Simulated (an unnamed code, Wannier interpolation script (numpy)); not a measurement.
## Strain and the Hall conductivities of SnP

How sensitive is the Hall response of SnP to the lattice?

Method: PBE, plane waves, spinors with spin–orbit coupling; Wannier interpolation on the unnamed code's states.

### 1. The structure

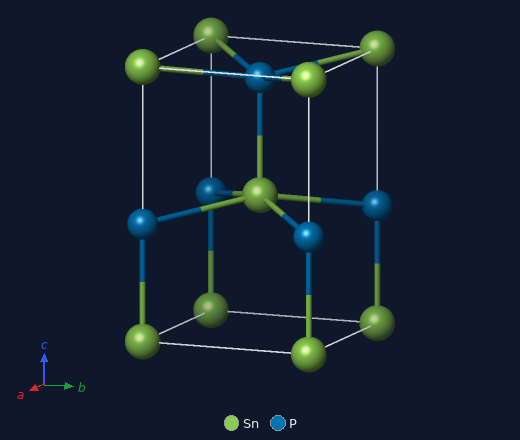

Start, viewed slightly off an axis; tin green, phosphorus blue. This picture shows the conventional cell, with its axes. Some periodic images of atoms are drawn too.

As a file:

```cif
data_structure
_symmetry_space_group_name_H-M 'I4mm'
_symmetry_Int_Tables_number 107
_cell_length_a 3.8310
_cell_length_b 3.8310
_cell_length_c 5.9630
_cell_angle_alpha 90.000
_cell_angle_beta 90.000
_cell_angle_gamma 90.000
_cell_volume 87.52
loop_
_atom_site_label
_atom_site_type_symbol
_atom_site_symmetry_multiplicity
_atom_site_Wyckoff_symbol
_atom_site_fract_x
_atom_site_fract_y
_atom_site_fract_z
_atom_site_occupancy
Sn1 Sn 2 a 0.00000 0.00000 0.00000 1
P1 P 2 a 0.00000 0.00000 0.42800 1
```

The cell is taken from the Crystallography Open Database. 

### 2. SCF on spinors, the unnamed code

Without spin–orbit coupling the spin Hall conductivity of a non-magnetic crystal vanishes, so the run uses two-component states. It also sets the energy scale for the windows of the Wannier step. A path through the zone is solved too, as a test for the model.

Input file input.yaml:

```yaml
crystal:
  lattice:
    - [-1.9155, 1.9155, 2.9815]
    - [1.9155, -1.9155, 2.9815]
    - [1.9155, 1.9155, -2.9815]
  atoms:
    - { symbol: Sn, position: [0.0, 0.0, 0.0] }
    - { symbol: P, position: [0.428, 0.428, 0.0] }
kpoints:
  mp_grid: { grid: [8, 8, 8] }
  band_path:
    path:
      - [0.0, 0.0, 0.0]
      - [0.0, 0.0, 0.5]
      - [0.25, 0.25, 0.25]
      - [0.0, 0.5, 0.0]
      - [0.0, 0.0, 0.0]
      - [0.5, 0.5, -0.5]
    npoints: 15
scf:
  occupations: { method: fermi_dirac, width: 0.05 }
  n_extra_bands: 9
  max_iter: 120
hamiltonian:
  xc: pbe
magnetization:
  noncollinear: true
  spin_orbit: true
output:
  write_bands: true
  eigenvalues: true
checkpoint:
  write: ck
```

Launch:

```
dft run input.yaml --threads 2 --pin off --max-ram 5120MiB --backend cpu --events-out ev --progress --plain --runs-dir out
```

Numbers of over 12 decimals in the logs are rounded to 6 here.

The log of the run:

```text
scf.n_extra_bands = 9 over 19 filled bands (N_el = 19.0): the run solves 28 bands
Engine: dft, aarch64-unknown-linux-gnu
Pseudopotentials: kind: paw_fr
Pseudopotential: Sn, paw_fr, valence charge 14, recommended cutoff 420 eV (normal), Sn.paw#standard-fr
Pseudopotential: P, paw_fr, valence charge 5, recommended cutoff 420 eV (normal), P.paw#standard-fr
Functional definition: PBE
[...]
k-point 0: bands = [... 15 lower, 8.4954, 8.6711, 8.6711, 8.9496, 8.9496, 14.1036, 14.1036, 14.6728, ... 5 higher]
  k-point 1: bands = [... 15 lower, 8.0861, 8.4378, 8.4842, 10.9056, 10.9248, 13.3295, 13.4785, 13.9263, ... 5 higher]
  k-point 2: bands = [... 15 lower, 7.1367, 7.3894, 7.4674, 9.7493, 9.8398, 12.8588, 12.8661, 14.1862, ... 5 higher]
  k-point 58: bands = [... 15 lower, 6.6723, 6.7905, 6.7905, 6.9220, 6.9220, 12.8461, 12.8461, 17.8163, ... 5 higher]
[key lines of the parts left out:]
SCF converged after 8 iterations
Magnetization: |M| = 0.0000 μB,  M = (+0.0000, +0.0000, +0.0000) μB
Free energy (F): -6782.039326 eV
Fermi energy:    10.199564 eV
```

Run time: 12 s. Hardware: 2 threads of Arm Neoverse V2, shared host; peak memory 0.47 GiB; 24 s of CPU time.

This step gave:

* Fermi energy: 10.20 eV

The run, held to time reversal, converged; its Fermi energy lies at 10.20 eV on this program's zero.

### 3. Wannier functions

Hall sums need up to millions of k-points, far too many to solve directly. Wannier functions carry the Hamiltonian from a coarse mesh to any point. States in the frozen window are kept exactly on the mesh, and the wide outer window gives the s and p orbitals states to project on.

Trial orbitals: Sn 5s, Sn 5p, P 3s and P 3p (16 spinor functions). The windows are counted from the Fermi energy of the run before: outer to 13.6 eV above it, frozen to 2.5 eV.

input.yaml, the sections that differ from step 2:

```yaml
kpoints:
  mp_grid: { grid: [8, 8, 8] }
checkpoint:
  read: ck
output:
  wannier:
    kmesh: [5, 5, 5]
    projections:
      - { species: Sn, l: s, shell: 5 }
      - { species: Sn, l: p, shell: 5 }
      - { species: P, l: s, shell: 3 }
      - { species: P, l: p, shell: 3 }
    seedname: w
    disentanglement: { window: [-3.3, 23.81], frozen_window: [-3.3, 12.69] }
# crystal, scf, hamiltonian, magnetization: as in step 2
```

The log of the run:

```text
[...]
Crystal: 2 atoms, lattice volume = 43.758 Å³
Basis set: ecut = 420 eV, 869 PW (Γ)
Bands: 28, of which v1, the nominal top of the filled ones, is band 19 counted from 1 (18 counted from 0)
Symmetry: 8 space group operations + 8 with time reversal
[...]
k-points: 59 of 512 (time reversal used)
Projection manifold: j_resolved (fully-relativistic pseudo-atomic orbitals)
[...]
k-point 0: bands = [... 15 lower, 8.4954, 8.6711, 8.6711, 8.9496, 8.9496, 14.1036, 14.1036, 14.6728, ... 5 higher]
  k-point 1: bands = [... 15 lower, 8.0861, 8.4378, 8.4842, 10.9056, 10.9248, 13.3295, 13.4785, 13.9263, ... 5 higher]
  k-point 2: bands = [... 15 lower, 7.1367, 7.3894, 7.4674, 9.7493, 9.8398, 12.8588, 12.8661, 14.1862, ... 5 higher]
  k-point 58: bands = [... 15 lower, 6.6723, 6.7905, 6.7905, 6.9220, 6.9220, 12.8461, 12.8461, 17.8163, ... 5 higher]
[key lines of the parts left out:]
SCF converged after 3 iterations
Magnetization: |M| = 0.0000 μB,  M = (+0.0000, +0.0000, +0.0000) μB
Free energy (F): -6782.039326 eV
Fermi energy:    10.199564 eV
```

Elapsed: 13 s, on 2 threads; peak memory 0.49 GiB.

The run warns that some states missed the solver's threshold; the test on the path below shows whether that reached the model.

The run wrote the overlaps, projections and energies for the next step.

### 4. Sums over the zone

Now the model is summed over the zone. Several meshes show the convergence; the finer ones use the symmetry of the state to skip equivalent points.

A script picks the subspace from the projections, lowers the spread by a short descent, and takes spin and orbital operators from the orthonormalised projections. Pairs of states closer than 0.02 eV are damped in the spin and orbital sums (the key broadening serves the optics alone). Meshes are rounded to multiples of the Wannier mesh, and the results are averaged over the point group, which imposes its zeros and equalities. The tops of the windows are set anew from the energies on the Wannier mesh. 

Input file berry.in:

```
seed = w
model = projections
fermi_energy = 10.19956
temperature = 300
threads = 2
electrons = 9
meshes = 30 30 30  70 70 70  105 105 105
reduce_mesh = true
outer_window = -3.3 22.30
frozen_window = -3.3 13.20
subspace_iterations = 15
spread_steps = 150
start = atomic
broadening = 0.1
plane = -0.5 -0.5 -0.0  1 0 0  0 1 0
plane_points = 61
node_window = 0.2
node_mesh = 14
bands_file = bands.tsv
path = 0 0 0  -0 0 0.5  0.25 0.25 0.25  -0 0.5 0  0 0 0  0.5 0.5 -0.5
check_window = 1.5
```

Launch:

```
python berry.py berry.in
```

The log of the run:

```text
Wannier interpolation of Berry-phase quantities

 bands 40, functions 16, k-points 125 (5 5 5), neighbours 10
 states in the outer window: 20 to 28; frozen: 10 to 14
 subspace: Omega_I = 26.6496 A^2 after 15 iterations; least singular value of the projections 1.45e-04; spread descent 58 steps; share on the trial orbitals 0.9728
 total spread 36.4045 A^2
   n      centre (A)                     spread (A^2)
   1    0.0000    0.0000    0.5689     2.1483
   2    0.0000    0.0000    0.5689     2.1483
   3    0.0000    0.0000   -0.8614     1.8497
   4    0.0000    0.0000   -0.8614     1.8497
   5    0.0001    0.0000    0.1859     3.6293
   6    0.0001    0.0000    0.1859     3.6292
[...]
sums are averaged over 16 operations of the point group (8 with time reversal)
 Fermi level of the model for 9 electrons at 300 K: 10.0923 eV (-107 meV from the typed one)

 bands on the path within 1.5 eV of the Fermi level: miss against the run's own, r.m.s. 71.0 meV, largest 399 meV (341 levels)
 model ready after 7 s

 anomalous Hall conductivity at the Fermi level (S/cm)
   mesh            T = 0: yz          zx          xy    |  T: yz          zx          xy       seconds   points summed
   30   30   30          0.0         0.0         0.0  |         0.0         0.0         0.0       4.8     27000
   70   70   70          0.0         0.0         0.0  |         0.0         0.0         0.0       5.6     30500
  105  105  105          0.0         0.0         0.0  |         0.0         0.0         0.0      16.7     90750
 mesh 30 30 30: spin Hall z:xy x:yz y:zx    -491.7      60.6      58.2; orbital    -917.5    -634.1    -452.1; Nernst   0.000   0.000   0.000
 mesh 70 70 70: spin Hall z:xy x:yz y:zx    -505.2      60.2      57.4; orbital    -920.0    -634.5    -451.9; Nernst   0.000   0.000   0.000
 mesh 105 105 105: spin Hall z:xy x:yz y:zx    -501.8      60.1      57.2; orbital    -920.3    -634.3    -451.9; Nernst   0.000   0.000   0.000
 largest part removed by the averaging on the shifted mesh 30 30 30 (noise of model and mesh): ahc 0, shc 41, ohc 3

 at the Fermi level, T = 300 K: states below 9.000, density of states 0.513 /eV a cell
[...]
plasma energies xx yy zz (eV):    8.705    8.705    3.313
[...]
spin Hall conductivity ((hbar/e) S/cm); rows current, columns field
   x         0.0        0.0        0.0
             0.0        0.0       60.1
             0.0      -57.2        0.0
   y         0.0        0.0      -60.1
             0.0        0.0        0.0
            57.2        0.0        0.0
   z         0.0     -501.8        0.0
           501.8        0.0        0.0
             0.0        0.0        0.0
 orbital (atom-centred) Hall conductivity ((hbar/e) S/cm); rows current, columns field
   x         0.0        0.0        0.0
             0.0        0.0     -634.3
             0.0      451.9        0.0
   y         0.0        0.0      634.3
             0.0        0.0        0.0
          -451.9        0.0        0.0
   z         0.0     -920.3        0.0
           920.3        0.0        0.0
             0.0        0.0        0.0
 Berry curvature dipole D_ab:   0.0000   0.0132   0.0000  -0.0132   0.0000   0.0000   0.0000   0.0000   0.0000

[...]
curvature map on 61 x 61 points: largest |Omega| x y z (A^2)        4.7        4.7        7.2

 touching points of neighbouring bands within 0.2 eV: 2 found (0 s; the search isn't exhaustive)
    k (fractional)              lower band  E-EF (eV)  Chern number
  -0.1189  -0.1189   0.1189        9       0.062 line or unresolved
   0.1659   0.1659  -0.1659        9      -0.146 line or unresolved

 done after 36 s
```

Elapsed: 36 s, on 2 threads; peak memory 0.21 GiB.

The model misses the run's bands near the Fermi energy by more than 50 meV r.m.s. or 400 meV, so its sums are not taken as properties.

Read from the output:

```
least singular value of the projections            : 1.45e-4
miss along the path near the Fermi energy, r.m.s.  : 0.07104 eV
miss along the path near the Fermi energy, largest : 0.3991 eV
```

### 5. Self-consistent run, the unnamed code

The cell is changed (axial strain +0.040, counted from the unstrained cell), and the chain is run anew.

The cell differs from the one that the last finished run ended in (a 4.028 → 4.083 Å, b 4.028 → 4.083 Å, c 4.028 → 4.083 Å, α 123.2 → 125.2°, β 123.2 → 125.2°, γ 84.5 → 81.2°).

input.yaml, the sections that differ from step 3:

```yaml
crystal:
  lattice:
    - [-1.87830228, 1.87830228, 3.10076]
    - [1.87830228, -1.87830228, 3.10076]
    - [1.87830228, 1.87830228, -3.10076]
  atoms:
    - { symbol: Sn, position: [0.0, 0.0, 0.0] }
    - { symbol: P, position: [0.428, 0.428, 0.0] }
kpoints:
  mp_grid: { grid: [8, 8, 8] }
  band_path:
    path:
      - [0.0, 0.0, 0.0]
      - [0.0, 0.0, 0.5]
      - [0.25, 0.25, 0.25]
      - [0.0, 0.5, 0.0]
      - [0.0, 0.0, 0.0]
      - [0.5, 0.5, -0.5]
    npoints: 15
output:
  write_bands: true
  eigenvalues: true
checkpoint:
  write: ck
# scf, hamiltonian, magnetization: as in step 3
```

Launch:

```
dft run input.yaml --threads 2 --pin off --max-ram 5120MiB --backend cpu --events-out ev --progress --plain --runs-dir out
```

The log of the run:

```text
[...]
Crystal: 2 atoms, lattice volume = 43.758 Å³
Basis set: ecut = 420 eV, 847 PW (Γ)
Bands: 28, of which v1, the nominal top of the filled ones, is band 19 counted from 1 (18 counted from 0)
Symmetry: 8 space group operations + 8 with time reversal
[...]
k-points: 59 of 512 (time reversal used)
Projection manifold: j_resolved (fully-relativistic pseudo-atomic orbitals)
[...]
k-point 0: bands = [... 15 lower, 8.3708, 8.5138, 8.5138, 9.1793, 9.1793, 13.2272, 13.2272, 14.9369, ... 5 higher]
  k-point 1: bands = [... 15 lower, 7.8680, 8.7084, 8.7569, 10.9638, 10.9761, 13.0817, 13.4084, 13.8850, ... 5 higher]
  k-point 2: bands = [... 15 lower, 6.8275, 7.6475, 7.7448, 10.0557, 10.1251, 12.9409, 12.9565, 13.6085, ... 5 higher]
  k-point 58: bands = [... 15 lower, 6.8925, 7.0816, 7.0816, 7.1478, 7.1478, 12.9973, 12.9973, 17.7215, ... 5 higher]
[key lines of the parts left out:]
SCF converged after 8 iterations
Magnetization: |M| = 0.0000 μB,  M = (+0.0000, +0.0000, +0.0000) μB
Free energy (F): -6782.019346 eV
Fermi energy:    10.290431 eV
```

The job ended after 12 s (2 threads; peak memory 0.48 GiB).

Numbers from this step:

- Fermi energy: 10.29 eV

The run, held to time reversal, converged; its Fermi energy lies at 10.29 eV on this program's zero.

### 6. Wannier functions

The Wannier step is made anew for this run.

Trial orbitals: Sn 5s, Sn 5p, P 3s and P 3p (16 spinor functions). The windows are counted from the Fermi energy of the run before: outer to 13.5 eV above it, frozen to 2.7 eV.

input.yaml, the sections that differ from step 5:

```yaml
kpoints:
  mp_grid: { grid: [8, 8, 8] }
checkpoint:
  read: ck
output:
  wannier:
    kmesh: [5, 5, 5]
    projections:
      - { species: Sn, l: s, shell: 5 }
      - { species: Sn, l: p, shell: 5 }
      - { species: P, l: s, shell: 3 }
      - { species: P, l: p, shell: 3 }
    seedname: w
    disentanglement:
      window: [-3.34, 23.79]
      frozen_window: [-3.34, 12.98]
      conv_tol: 1.0e-07
      mix: 1.0
    minimise: true
    conv_tol: 1.0e-05
    max_iter: 1500
    write_tb: true
# crystal, scf, hamiltonian, magnetization: as in step 5
```

The log of the run:

```text
[...]
Crystal: 2 atoms, lattice volume = 43.758 Å³
Basis set: ecut = 420 eV, 847 PW (Γ)
Bands: 28, of which v1, the nominal top of the filled ones, is band 19 counted from 1 (18 counted from 0)
Symmetry: 8 space group operations + 8 with time reversal
[...]
k-points: 59 of 512 (time reversal used)
Projection manifold: j_resolved (fully-relativistic pseudo-atomic orbitals)
[...]
WARN: <dir> 64 periodic images of 56 elements of H(R) lie 4.88e-4 to 1.95e-3 Å beyond their element's nearest image, near the 9.77e-4 Å window within which an element is shared among its images; whether they share it moves the interpolated H(k) by 1.5e-2 eV (Frobenius norm, root mean square over the Brillouin zone); at the model's own mesh points H(k) does not change
[key lines of the parts left out:]
SCF converged after 3 iterations
Magnetization: |M| = 0.0000 μB,  M = (+0.0000, +0.0000, +0.0000) μB
Free energy (F): -6782.019346 eV
Fermi energy:    10.290431 eV
```

Elapsed: 14 s, on 2 threads; peak memory 0.49 GiB.

This step gave:

| Property | Result |
| --- | --- |
| gauge-invariant spread | 24.81 Å² |
| total spread | 30.18 Å² |
| line searches of the spread | 31 |
| subspace iterations | 29 |
| mean miss of frozen states between mesh points | 0.02401 eV |

The run warns that some states missed the solver's threshold; the test on the path below shows whether that reached the model.

### 7. Interpolation on dense meshes

The script again builds its own model from the overlaps and sums it.

Input file berry.in:

```
seed = w
model = projections
fermi_energy = 10.29043
temperature = 300
threads = 2
electrons = 9
meshes = 35 35 35  70 70 70  105 105 105
reduce_mesh = true
outer_window = -3.34 22.99
frozen_window = -3.34 13.29
subspace_iterations = 15
spread_steps = 150
start = atomic
broadening = 0.1
plane = -0.0 -0.5 -0.5  0 1 0  0 0 1
plane_points = 61
node_window = 0.2
node_mesh = 14
bands_file = bands.tsv
path = 0 0 0  -0 0 0.5  0.25 0.25 0.25  0 0.5 -0  0 0 0  0.5 0.5 -0.5
check_window = 1.5
```

Launch:

```
python berry.py berry.in
```

The log of the run:

```text
Wannier interpolation of Berry-phase quantities

 bands 40, functions 16, k-points 125 (5 5 5), neighbours 10
 states in the outer window: 22 to 28; frozen: 10 to 14
 subspace: Omega_I = 25.8966 A^2 after 15 iterations; least singular value of the projections 2.16e-04; spread descent 45 steps; share on the trial orbitals 0.9735
 total spread 35.3320 A^2
   n      centre (A)                     spread (A^2)
   1    0.0000    0.0000    0.5744     2.1349
   2    0.0000    0.0000    0.5744     2.1349
   3    0.0000    0.0000   -0.8920     1.8605
   4    0.0000    0.0000   -0.8920     1.8605
   5    0.0000    0.0000    0.1729     3.4617
   6    0.0000    0.0000    0.1729     3.4617
[...]
sums are averaged over 16 operations of the point group (8 with time reversal)
 Fermi level of the model for 9 electrons at 300 K: 10.2294 eV (-61 meV from the typed one)

 bands on the path within 1.5 eV of the Fermi level: miss against the run's own, r.m.s. 100.5 meV, largest 542 meV (330 levels)
 model ready after 7 s

 anomalous Hall conductivity at the Fermi level (S/cm)
   mesh            T = 0: yz          zx          xy    |  T: yz          zx          xy       seconds   points summed
   35   35   35          0.0         0.0         0.0  |         0.0         0.0         0.0       7.6     42875
   70   70   70          0.0         0.0         0.0  |         0.0         0.0         0.0       5.4     30500
  105  105  105          0.0         0.0         0.0  |         0.0         0.0         0.0      16.5     90750
 mesh 35 35 35: spin Hall z:xy x:yz y:zx    -447.5     115.4      71.2; orbital    -822.2    -661.2    -287.0; Nernst   0.000   0.000   0.000
 mesh 70 70 70: spin Hall z:xy x:yz y:zx    -431.9     112.9      70.1; orbital    -821.5    -662.0    -287.1; Nernst   0.000   0.000   0.000
 mesh 105 105 105: spin Hall z:xy x:yz y:zx    -431.1     113.3      70.8; orbital    -820.8    -661.5    -286.9; Nernst   0.000   0.000   0.000
 largest part removed by the averaging on the shifted mesh 35 35 35 (noise of model and mesh): ahc 1, shc 20, ohc 1

 at the Fermi level, T = 300 K: states below 9.000, density of states 0.484 /eV a cell
[...]
plasma energies xx yy zz (eV):    8.834    8.834    2.501
[...]
spin Hall conductivity ((hbar/e) S/cm); rows current, columns field
   x         0.0        0.0        0.0
             0.0        0.0      113.3
             0.0      -70.8        0.0
   y         0.0        0.0     -113.3
             0.0        0.0        0.0
            70.8        0.0        0.0
   z         0.0     -431.1        0.0
           431.1        0.0        0.0
             0.0        0.0        0.0
 orbital (atom-centred) Hall conductivity ((hbar/e) S/cm); rows current, columns field
   x         0.0        0.0        0.0
             0.0        0.0     -661.5
             0.0      286.9        0.0
   y         0.0        0.0      661.5
             0.0        0.0        0.0
          -286.9        0.0        0.0
   z         0.0     -820.8        0.0
           820.8        0.0        0.0
             0.0        0.0        0.0
 Berry curvature dipole D_ab:   0.0000  -0.0523   0.0000   0.0523   0.0000   0.0000   0.0000   0.0000   0.0000

[...]
curvature map on 61 x 61 points: largest |Omega| x y z (A^2)        7.0        7.0        5.5

 touching points of neighbouring bands within 0.2 eV: 0 found (0 s; the search isn't exhaustive)
    k (fractional)              lower band  E-EF (eV)  Chern number

 done after 38 s
```

Wall time 38 s (2 threads); peak memory 0.21 GiB.

The model misses the run's bands near the Fermi energy by more than 50 meV r.m.s. or 400 meV, so its sums are not taken as properties.

Read from the output:

```yaml
least_singular_value_of_the_projections: 2.16e-4
miss_along_the_path_near_the_fermi_energy_r_m_s: 0.1005 eV
miss_along_the_path_near_the_fermi_energy_largest: 0.5424 eV
```

[end of part 1 of 2]

[Logs and program files are shortened in this print: banners, set-up blocks, solver, clock and traceback lines can be left out without a mark of their own.]

[Logs are printed without paths, hosts, clocks, repeated set-up lines and the standing remarks that a program may print on its own settings, such as how far it seeks lower states.]

[Hosts, paths, dates, database ids (printed as entryN), source tags and the programs' standing remarks are cut or masked in the printed files.]

[Where a cell is said to come from a database of computed structures, the database is the Materials Project.]

[Lattice constants of own cells that a recipe calls measured were typed without a cited source.]
